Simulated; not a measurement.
# Molecular dynamics, with input and output: CH5NOSi (part 1 of 2)

- system: CH5NOSi
- method: RKS PBE-d3bjatm/6-31G*

The geometry comes from this level: PBE0-D4/def2-TZVP. Figures and captions count atoms from 1; the log counts them from 0 in places.

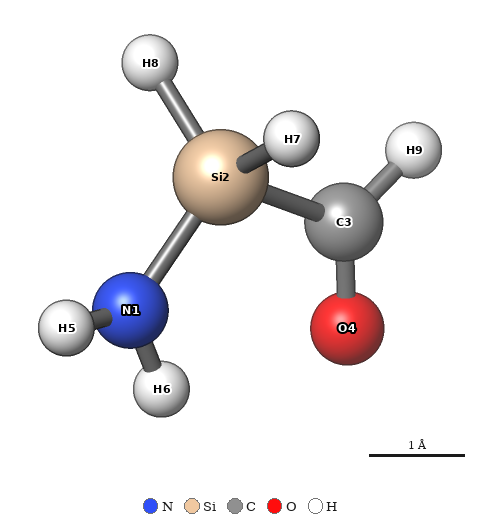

**Figure 1.** The starting structure (ball-and-stick view, seen at a tilt; atoms are numbered from 1 in the order of the input). Bond lengths as drawn: C–H 1.12 Å, C–O 1.21 Å, C–Si 1.92 Å, H–N 1.00 to 1.01 Å, H–Si 1.49 Å and N–Si 1.70 Å.

## The input
```yaml
crystal:
  periodic: [false, false, false]
  atoms:
    - {symbol: N, position_ang: [-1.082488, 0.476988, -0.849683]}
    - {symbol: Si, position_ang: [0.470618, -0.141654, -0.548348]}
    - {symbol: C, position_ang: [0.477465, -0.400120, 1.356885]}
    - {symbol: O, position_ang: [-0.460869, -0.045196, 2.028993]}
    - {symbol: H, position_ang: [-1.392454, 0.887273, -1.711421]}
    - {symbol: H, position_ang: [-1.640875, 0.741146, -0.052833]}
    - {symbol: H, position_ang: [1.613907, 0.756672, -0.887681]}
    - {symbol: H, position_ang: [0.748346, -1.446931, -1.210583]}
    - {symbol: H, position_ang: [1.354750, -0.874477, 1.857472]}
basis:
  gaussian: {orbitals: "6-31G*"}
hamiltonian: {xc: {name: PBE}, dispersion: d3bjatm}
md: {timestep: 0.5 fs, n_steps: 20, ensemble: nvt_langevin, temperature: 500, initial_velocities: maxwell_boltzmann, friction: 0.01, seed: 22}
```

Run on 2 threads of Arm Neoverse V1, 23 GiB of memory available, shared host.

Run as:
```bash
dft run in.yaml --threads 2 --pin off --events-out ev --progress --plain --max-ram 4352MiB
```

## Output
```
Functional definition: PBE
  name "PBE"
  cite "Perdew, Burke & Ernzerhof, Phys. Rev. Lett. 77, 3865 (1996) doi:10.1103/PhysRevLett.77.3865"
  parent pbe
  parameter kappa = 0.804
  parameter beta = 0.06672455060314922
  exchange = pbe_x(kappa = kappa, mu = beta*pi^2/3)
  correlation = pbe_c(beta = beta)
908 factors; their error is unknown
mean field evaluation 1: about -12513.0427 eV, gradient 7.0e1 eV
mean field evaluation 2: about -12477.8770 eV, gradient 1.4e2 eV
mean field evaluation 4: about -12522.0137 eV, gradient 1.9e1 eV
mean field evaluation 8: about -12522.7043 eV, gradient 2.3e-1 eV
mean field evaluation 16: about -12522.6392 eV, gradient 5.8e-5 eV
mean field -12522.63916458 eV, -460.1985011485 hartree, gradient 5.8e-5 eV, S^2 0.000000; 0 other end points of the search recorded, 0 dependent functions left out
the calculation of the forces begins
reference -12522.63919468 eV, -460.1985022549 hartree; 20, 20 occupied and 54, 54 virtual orbitals, 908 factors
md step     0: t =     0.00 fs  T =   444.4 K  F+E_penalty+E_count = -12522.80782961 eV  E_kin = 0.517040 eV  (25 SCF iters)
these checks for a lower state are left out or cut short: starts, cluster_reference, orbital_swaps, neighbouring_geometries, increment
908 factors; their error is unknown
mean field -12522.63544917 eV, -460.1983646098 hartree, gradient 1.8e-5 eV, S^2 0.000000; 0 other end points of the search recorded, 0 dependent functions left out
[... from here on the field's lines of each further geometry are left out, up to the last ...]
md step     1: t =     0.50 fs  T =   433.9 K  F+E_penalty+E_count = -12522.80412183 eV  E_kin = 0.504768 eV  (30 SCF iters)
md step     2: t =     1.00 fs  T =   419.1 K  F+E_penalty+E_count = -12522.79183042 eV  E_kin = 0.487532 eV  (30 SCF iters)
md step     3: t =     1.50 fs  T =   390.2 K  F+E_penalty+E_count = -12522.77466121 eV  E_kin = 0.453968 eV  (31 SCF iters)
md step     4: t =     2.00 fs  T =   355.6 K  F+E_penalty+E_count = -12522.75666987 eV  E_kin = 0.413694 eV  (31 SCF iters)
md step     5: t =     2.50 fs  T =   349.6 K  F+E_penalty+E_count = -12522.73712598 eV  E_kin = 0.406736 eV  (31 SCF iters)
md step     6: t =     3.00 fs  T =   339.8 K  F+E_penalty+E_count = -12522.71471200 eV  E_kin = 0.395306 eV  (30 SCF iters)
md step     7: t =     3.50 fs  T =   321.7 K  F+E_penalty+E_count = -12522.69169015 eV  E_kin = 0.374273 eV  (31 SCF iters)
md step     8: t =     4.00 fs  T =   310.4 K  F+E_penalty+E_count = -12522.67044345 eV  E_kin = 0.361091 eV  (31 SCF iters)
md step     9: t =     4.50 fs  T =   301.2 K  F+E_penalty+E_count = -12522.65206294 eV  E_kin = 0.350352 eV  (31 SCF iters)
md step    10: t =     5.00 fs  T =   290.8 K  F+E_penalty+E_count = -12522.63810965 eV  E_kin = 0.338318 eV  (31 SCF iters)
md step    11: t =     5.50 fs  T =   288.9 K  F+E_penalty+E_count = -12522.63330542 eV  E_kin = 0.336053 eV  (31 SCF iters)
md step    12: t =     6.00 fs  T =   302.1 K  F+E_penalty+E_count = -12522.63763127 eV  E_kin = 0.351436 eV  (31 SCF iters)
md step    13: t =     6.50 fs  T =   310.9 K  F+E_penalty+E_count = -12522.64788956 eV  E_kin = 0.361718 eV  (31 SCF iters)
md step    14: t =     7.00 fs  T =   315.7 K  F+E_penalty+E_count = -12522.66151010 eV  E_kin = 0.367218 eV  (31 SCF iters)
md step    15: t =     7.50 fs  T =   339.0 K  F+E_penalty+E_count = -12522.67426007 eV  E_kin = 0.394398 eV  (31 SCF iters)
md step    16: t =     8.00 fs  T =   357.7 K  F+E_penalty+E_count = -12522.68549028 eV  E_kin = 0.416115 eV  (27 SCF iters)
md step    17: t =     8.50 fs  T =   370.6 K  F+E_penalty+E_count = -12522.69739199 eV  E_kin = 0.431148 eV  (30 SCF iters)
md step    18: t =     9.00 fs  T =   380.4 K  F+E_penalty+E_count = -12522.71048331 eV  E_kin = 0.442484 eV  (31 SCF iters)
md step    19: t =     9.50 fs  T =   396.0 K  F+E_penalty+E_count = -12522.72372756 eV  E_kin = 0.460725 eV  (31 SCF iters)
the calculation of the forces begins
reference -12522.56871417 eV, -460.1959121440 hartree; 20, 20 occupied and 54, 54 virtual orbitals, 908 factors
908 factors; their error is unknown
mean field evaluation 192: about -12522.5687 eV, gradient 5.2e-5 eV
mean field -12522.56868436 eV, -460.1959110484 hartree, gradient 2.4e-5 eV, S^2 0.000000; 1 other end points of the search recorded, 0 dependent functions left out
the calculation of the forces begins
reference -12522.56871417 eV, -460.1959121440 hartree; 20, 20 occupied and 54, 54 virtual orbitals, 908 factors
md step    20: t =    10.00 fs  T =   420.4 K  F+E_penalty+E_count = -12522.73626877 eV  E_kin = 0.489053 eV  (27 SCF iters)
```

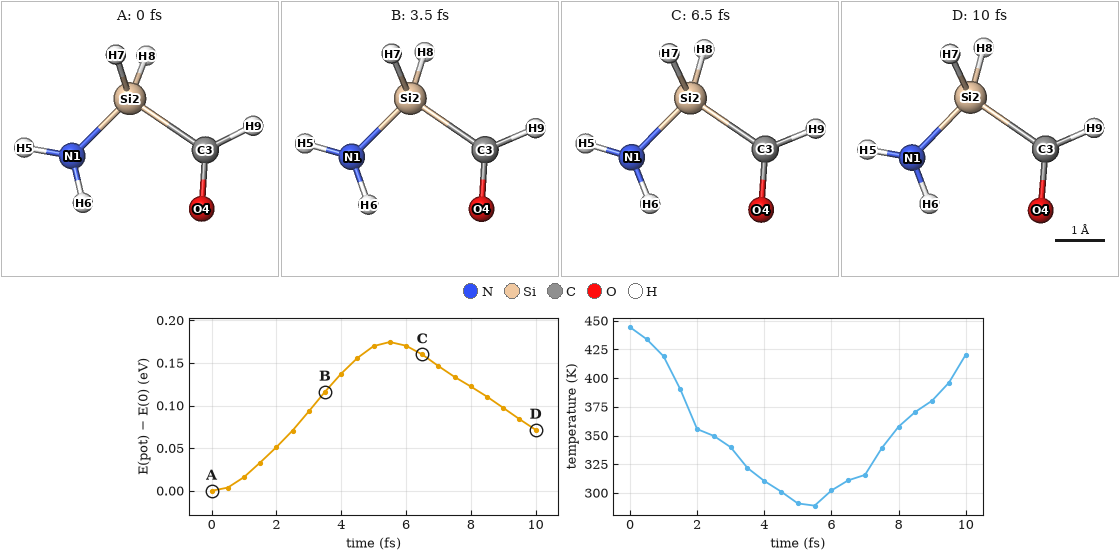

**Figure 2.** Frames of the molecular dynamics (ball-and-stick, seen at a tilt) above the curves, on which the letters mark them. The trajectory kept here has 21 frames over 10 fs. The temperature starts at 444 K, ranges from 289 to 444 K and averages 343 K over the second half. The potential energy ends 0.072 eV above its first value. After an unweighted best fit of the last frame on the first, the root-mean-square displacement is 0.10 Å, and N1 has moved furthest (0.19 Å).

```
Total energy: -12522.73629858 eV, -460.2020707573 hartree
Atom 0 at    -1.055139     0.602416    -0.797010 Å, force     0.752878    -0.442096     0.593454 eV/Å
Atom 1 at     0.457560    -0.209879    -0.569283 Å, force     0.124888     0.599542    -0.537314 eV/Å
Atom 2 at     0.497925    -0.390371     1.355527 Å, force    -2.059569     0.390931     1.103588 eV/Å
Atom 3 at    -0.491891     0.002004     2.029830 Å, force     1.563801    -0.524162    -1.227489 eV/Å
Atom 4 at    -1.470016     0.777265    -1.689471 Å, force    -0.456155     0.122068    -0.589784 eV/Å
Atom 5 at    -1.686210     0.582091    -0.002238 Å, force    -0.262388    -0.000212     0.096549 eV/Å
Atom 6 at     1.574373     0.694412    -1.024105 Å, force     0.137975    -0.055858     0.155727 eV/Å
Atom 7 at     0.767216    -1.491509    -1.334626 Å, force    -0.262881    -0.005110     0.349839 eV/Å
Atom 8 at     1.324814    -0.878731     1.907835 Å, force     0.461449    -0.085105     0.055431 eV/Å
Dipole moment:     0.030688    -0.149376    -0.261636 e Å
```

## Trajectory as extended XYZ (Å, eV, eV/Å), 21 frames, from step=0 to step=20
```
9
Properties=species:S:1:pos:R:3:forces:R:3 step=0 time_fs=0.0 energy=-12522.80783 temperature=444.4
N    -1.0825    0.4770   -0.8497   -0.2192  -0.1271  -0.0383
Si    0.4706   -0.1417   -0.5483    0.3804  -0.1313  -0.0732
C     0.4775   -0.4001    1.3569    0.9737  -0.3619  -0.7867
O    -0.4609   -0.0452    2.0290   -1.4201   0.5489   0.9449
H    -1.3925    0.8873   -1.7114   -0.1744   0.2340  -0.4791
H    -1.6409    0.7411   -0.0528   -0.2714   0.1324   0.4705
H     1.6139    0.7567   -0.8877    0.2604   0.1449  -0.0498
H     0.7483   -1.4469   -1.2106    0.0904  -0.2462  -0.1140
H     1.3547   -0.8745    1.8575    0.3801  -0.1936   0.1257
9
Properties=species:S:1:pos:R:3:forces:R:3 step=1 time_fs=0.5 energy=-12522.80412 temperature=433.9
N    -1.0825    0.4835   -0.8478   -0.0933  -0.2890   0.5640
Si    0.4699   -0.1457   -0.5483    0.3860  -0.0066  -0.1583
C     0.4771   -0.3989    1.3563    1.0970  -0.4570  -0.6865
O    -0.4603   -0.0432    2.0279   -1.5283   0.6080   0.9424
H    -1.3817    0.8713   -1.7166   -0.3756   0.3941  -0.6488
H    -1.6397    0.7328   -0.0347   -0.1321   0.0914   0.0605
H     1.6112    0.7578   -0.9012    0.2106   0.0914  -0.0093
H     0.7532   -1.4462   -1.2173    0.0720  -0.2659  -0.0972
H     1.3491   -0.8754    1.8691    0.3637  -0.1663   0.0332
9
Properties=species:S:1:pos:R:3:forces:R:3 step=2 time_fs=1.0 energy=-12522.79183 temperature=419.1
N    -1.0823    0.4899   -0.8460   -0.0136  -0.3887   1.0354
Si    0.4692   -0.1498   -0.5481    0.4006   0.1272  -0.2467
C     0.4768   -0.3976    1.3559    1.1982  -0.5538  -0.5503
O    -0.4603   -0.0413    2.0271   -1.5932   0.6524   0.9117
H    -1.3722    0.8562   -1.7242   -0.5246   0.4815  -0.6907
H    -1.6378    0.7247   -0.0164   -0.0046   0.0615  -0.3437
H     1.6092    0.7591   -0.9142    0.1553   0.0317   0.0343
H     0.7570   -1.4454   -1.2242    0.0565  -0.2872  -0.0799
H     1.3438   -0.8775    1.8811    0.3256  -0.1246  -0.0700
9
Properties=species:S:1:pos:R:3:forces:R:3 step=3 time_fs=1.5 energy=-12522.77466 temperature=390.2
N    -1.0822    0.4963   -0.8441    0.0510  -0.4434   1.3097
Si    0.4686   -0.1541   -0.5480    0.4142   0.2741  -0.3315
C     0.4765   -0.3964    1.3556    1.2689  -0.6410  -0.3754
O    -0.4609   -0.0394    2.0269   -1.5993   0.6731   0.8462
H    -1.3642    0.8433   -1.7332   -0.6158   0.5017  -0.6074
H    -1.6361    0.7169   -0.0003    0.0836   0.0494  -0.6766
H     1.6077    0.7601   -0.9274    0.0958  -0.0295   0.0812
H     0.7612   -1.4439   -1.2315    0.0401  -0.3150  -0.0649
H     1.3401   -0.8799    1.8927    0.2615  -0.0693  -0.1812
9
Properties=species:S:1:pos:R:3:forces:R:3 step=4 time_fs=2.0 energy=-12522.75667 temperature=355.6
N    -1.0819    0.5026   -0.8418    0.0936  -0.4486   1.3490
Si    0.4681   -0.1581   -0.5479    0.4169   0.4134  -0.4086
C     0.4765   -0.3955    1.3551    1.2790  -0.6988  -0.1605
O    -0.4619   -0.0374    2.0271   -1.5337   0.6632   0.7364
H    -1.3583    0.8323   -1.7436   -0.6449   0.4557  -0.3809
H    -1.6352    0.7086    0.0128    0.1297   0.0534  -0.9207
H     1.6060    0.7604   -0.9405    0.0467  -0.0800   0.1261
H     0.7661   -1.4418   -1.2391    0.0230  -0.3457  -0.0513
H     1.3377   -0.8819    1.9034    0.1896  -0.0127  -0.2895
9
Properties=species:S:1:pos:R:3:forces:R:3 step=5 time_fs=2.5 energy=-12522.73713 temperature=349.6
N    -1.0813    0.5088   -0.8393    0.1059  -0.4177   1.2375
Si    0.4676   -0.1620   -0.5478    0.4213   0.5262  -0.4913
C     0.4768   -0.3947    1.3544    1.2433  -0.7381   0.0923
O    -0.4631   -0.0353    2.0276   -1.4092   0.6285   0.5915
H    -1.3550    0.8222   -1.7550   -0.6314   0.3704  -0.0552
H    -1.6344    0.6999    0.0242    0.1535   0.0638  -1.1136
H     1.6038    0.7609   -0.9526    0.0068  -0.1258   0.1673
H     0.7703   -1.4407   -1.2473    0.0044  -0.3571  -0.0285
H     1.3365   -0.8839    1.9135    0.1056   0.0498  -0.4000
9
Properties=species:S:1:pos:R:3:forces:R:3 step=6 time_fs=3.0 energy=-12522.71471 temperature=339.8
N    -1.0807    0.5153   -0.8368    0.1178  -0.3818   1.0342
Si    0.4669   -0.1658   -0.5479    0.4356   0.6227  -0.5809
C     0.4774   -0.3937    1.3537    1.1909  -0.7707   0.3512
O    -0.4644   -0.0329    2.0280   -1.2650   0.5848   0.4398
H    -1.3537    0.8130   -1.7664   -0.5958   0.2742   0.3056
H    -1.6337    0.6909    0.0336    0.1507   0.0808  -1.2492
H     1.6016    0.7618   -0.9641   -0.0347  -0.1747   0.2070
H     0.7738   -1.4409   -1.2555   -0.0163  -0.3501   0.0023
H     1.3362   -0.8855    1.9233    0.0169   0.1147  -0.5101
```

The run behind this (9 atoms in its input) took 25 s of wall time on 2 threads of Arm Neoverse V1. The machine was shared, and the program was a development build.
